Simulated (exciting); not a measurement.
# Electron–core-hole interaction in the Lu L₃ spectrum of RbLuS2, part 2 of 2

Aim: the Lu L₃ absorption edge of RbLuS2 with the electron–hole interaction treated explicitly, and what each term of the kernel does.

exciting sodium; X-ray absorption, core-level Bethe-Salpeter equation, exchange and statically screened direct term, Tamm-Dancoff, all-electron LAPW+lo LDA.

So far. Step 5 (Independent particles): Maxima (height): 3.6 eV (0.83). Against the singlet run the r.m.s. difference is 54 %. Moving the earlier curve by +3.8 eV leaves 15 %. The highest maximum lies at 3.6 eV (0.83), against 0.0 eV (1.00). Step 6 (Exchange alone): Maxima (height): 3.6 eV (0.83). The spectrum is that of the independent-particle run within 1 %.

### Step 8. Shipped basis

Changed against the first singlet run: added local orbitals (Ha) from 0.9 to none.

Contents of input.xml:

```
<input>
  <title>RbLuS2</title>
  <structure speciespath="." autormt="false" epslat="1.0e-5">
    <crystal>
      <basevect>3.7709484810 2.1771581207 14.3858550755</basevect>
      <basevect>-3.7709484810 2.1771581207 14.3858550755</basevect>
      <basevect>0.0000000000 -4.3543162411 14.3858550755</basevect>
    </crystal>
    <species speciesfile="Lu.xml" rmt="2.300">
      <atom coord="0.5000000000 0.5000000000 0.5000000000"/>
    </species>
    <species speciesfile="Rb.xml" rmt="2.464">
      <atom coord="0.0000000000 0.0000000000 0.0000000000"/>
    </species>
    <species speciesfile="S.xml" rmt="2.300">
      <atom coord="0.7697000000 0.7697000000 0.7697000000"/>
      <atom coord="0.2303000000 0.2303000000 0.2303000000"/>
    </species>
  </structure>
  <groundstate do="skip" xctype="LDA_PW" ngridk="3 3 3" rgkmax="7" gmaxvr="14" nempty="8" swidth="0.001" maxscl="100" epsengy="1e-5"/>
  <xs xstype="BSE" ngridk="3 3 3" ngridq="3 3 3" vkloff="0.097 0.273 0.493" rgkmax="7" nempty="50" gqmax="3" lmaxapwwf="5" lmaxemat="3" broad="0.08599" tevout="true">
    <energywindow intv="335.133 336.750" points="439"/>
    <screening screentype="full" nempty="77"/>
    <BSE xas="true" xasspecies="1" xasatom="1" xasedge="L3" bsetype="singlet" nstlxas="1 46"/>
    <qpointset>
      <qpoint>0 0 0</qpoint>
    </qpointset>
    <plan>
      <doonly task="xsgeneigvec"/>
      <doonly task="writepmatxs"/>
      <doonly task="scrgeneigvec"/>
      <doonly task="scrwritepmat"/>
      <doonly task="screen"/>
      <doonly task="scrcoulint"/>
    </plan>
  </xs>
</input>
```

Contents of input.xml for the exchange start (cutoff and plan only):

```
  gqmax="2"
  <plan>
    <doonly task="exccoulint"/>
  </plan>
```

Contents of input.xml for the last start (plan only):

```
  <plan>
    <doonly task="bse"/>
  </plan>
```

The run is started by

```
$ OMP_NUM_THREADS=1 mpirun -n 4 exciting
$ OMP_NUM_THREADS=1 mpirun -n 4 exciting
$ OMP_NUM_THREADS=4 exciting
```

Numbers of over 12 decimals in the logs are rounded to 6 here.

Output:

```text
| EXCITING SODIUM started for task xsgeneigvec ( 301)                          =
One-shot GS runs for BSE calculations
One-shot GS runs for k+qmt/2 grids
Info(xsgeneigvec): Generating eigenvectors for Q-point      1
Info(xsgeneigvec): Generation of eigenvectors finished
| EXCITING SODIUM started for task writepmatxs ( 320)                          =
Info(writepmatxs): Momentum matrix elements finished
| EXCITING SODIUM started for task scrgeneigvec ( 401)                         =
One-shot GS runs for BSE calculations
One-shot GS runs for k+qmt/2 grids
[...]
Info(setup_bse_block): Setting up RR part of hamiltonian
Info(setup_bse_block): Singlet spin state
Info(bse): Diagonalizing RR Hamiltonian (TDA)
Info(bse): Invoking Lapack routine ZHEEVR
      4968 eigen solutions found in the interval:
         i1=       1 i2=    4968
Info(bse): Writing excition energies and oscillator strengths to text file.
Info(makespectrum_dist): Making spectrum using formula for coupling with time reversed AR basis.
Info(makespectrum_dist): Using formalism for vanishing momentum transfer.
Info(writederived): Writing quantities derived from the macroscopic dielectric function.
Info(bselauncher): Spectrum finished for iqmt=  1
Info(bselauncher): All done for BSE type singlet
```

Elapsed: 23 min, on 4 MPI ranks of Arm Neoverse V1, shared host.

Against the singlet run the r.m.s. difference is 3 %. 

```tsv
E (eV)	first run	this run
-11.0	0.06	0.06
-10.0	0.07	0.07
-9.0	0.09	0.09
-8.0	0.11	0.11
-7.0	0.14	0.14
-6.0	0.19	0.19
-5.0	0.26	0.26
-4.0	0.37	0.37
-3.0	0.54	0.55
-2.0	0.77	0.78
-1.0	0.94	0.95
0.0	1.00	1.00
1.0	0.95	0.94
2.0	0.81	0.79
3.0	0.65	0.63
4.0	0.52	0.51
5.0	0.45	0.43
6.0	0.41	0.39
7.0	0.39	0.38
8.0	0.38	0.36
9.0	0.36	0.34
10.0	0.33	0.31
11.0	0.31	0.29
12.0	0.29	0.27
13.0	0.27	0.25
14.0	0.27	0.25
15.0	0.27	0.24
16.0	0.26	0.24
17.0	0.24	0.22
18.0	0.23	0.21
19.0	0.22	0.19
20.0	0.21	0.18
21.0	0.19	0.17
```

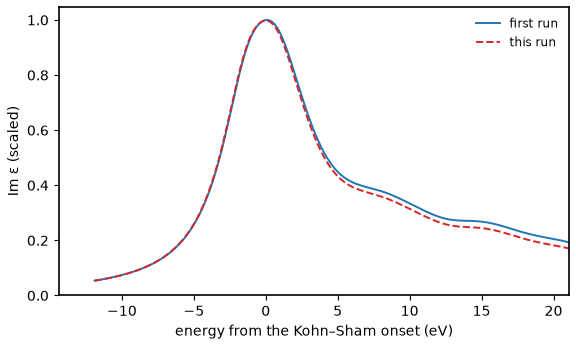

This run beside the first singlet run.

### Step 9. The levels of theory side by side

```tsv
level	curve passes 0.15 (eV)	highest maximum (eV)	its height
IP	-3.1	3.6	0.83
RPA	-3.1	3.6	0.83
singlet	-6.8	0.0	1.00
```

```tsv
E (eV)	IP	RPA	singlet
-11.0	0.04	0.04	0.06
-10.0	0.04	0.04	0.07
-9.0	0.05	0.05	0.09
-8.0	0.05	0.05	0.11
-7.0	0.06	0.06	0.14
-6.0	0.08	0.08	0.19
-5.0	0.09	0.09	0.26
-4.0	0.12	0.12	0.37
-3.0	0.15	0.15	0.54
-2.0	0.21	0.21	0.77
-1.0	0.29	0.29	0.94
0.0	0.42	0.42	1.00
1.0	0.57	0.57	0.95
2.0	0.72	0.72	0.81
3.0	0.81	0.81	0.65
4.0	0.82	0.82	0.52
5.0	0.75	0.75	0.45
6.0	0.66	0.66	0.41
7.0	0.59	0.59	0.39
8.0	0.54	0.54	0.38
9.0	0.51	0.51	0.36
10.0	0.49	0.49	0.33
11.0	0.46	0.46	0.31
12.0	0.43	0.43	0.29
13.0	0.39	0.39	0.27
14.0	0.37	0.37	0.27
15.0	0.36	0.36	0.27
16.0	0.36	0.36	0.26
17.0	0.35	0.35	0.24
18.0	0.33	0.33	0.23
19.0	0.32	0.32	0.22
20.0	0.30	0.30	0.21
21.0	0.29	0.29	0.19
```

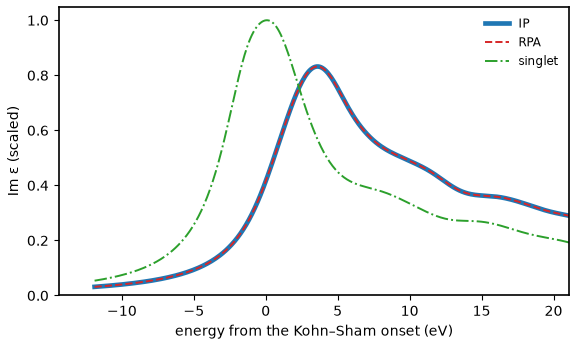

The spectrum at each level.

### Step 10. Summary of results

```json
{
  "absorber and edge": "Lu L₃, atom 1",
  "surroundings": "6 S at 2.72 Å (octahedral, site symmetry -3m)",
  "first bright state": "-1.43 eV from the Kohn–Sham onset, on this mesh",
  "highest maximum": "0.0 eV",
  "cost of the BSE run": "24 min on 4 MPI ranks of Arm Neoverse V1, shared host; the last task ran on as many threads"
}
```

What this shows: Is a core exciton bound? Yes on this mesh: the first bright state (over 5 % of the brightest) lies at -1.43 eV from the Kohn–Sham onset. Changing the half width (eV) from 2.34 to 0.58 alters the spectrum by 57 % r.m.s. Changing the added local orbitals (Ha) from 0.9 to none alters the spectrum by 3 % r.m.s. Exchange alone changes the independent-particle spectrum by 0.0 % r.m.s. With 27 k points the binding energies are rough, and fine structure above the first lines is partly noise of the mesh. The kernel cutoff is low for a compact core orbital, so the effect of exchange is a lower bound. The zero comes from the shifted mesh, which comes near the band minimum without meeting it. The conduction states carry no spin here, so the exchange coupling to the spinor core hole is only partly held. This core level is treated alone, with no coupling to its spin–orbit partner. The Kohn–Sham onset, 9131 eV, is no photon energy (tabulated edge of the element: 9244 eV): the scale needs a rigid shift. No quasiparticle correction widens the gap or stretches the bands. Vibrations and energy-dependent lifetimes are left out. The structure is a published determination, not relaxed.

[Banner, clock and machine lines of the logs are left out without a mark of their own.]

[Logs are printed without paths, hosts, clocks, repeated set-up lines and the standing remarks that a program may print on its own settings, such as how far it seeks lower states.]

[Hosts, paths, dates, database ids (printed as entryN), source tags and the programs' standing remarks are cut or masked in the printed files.]
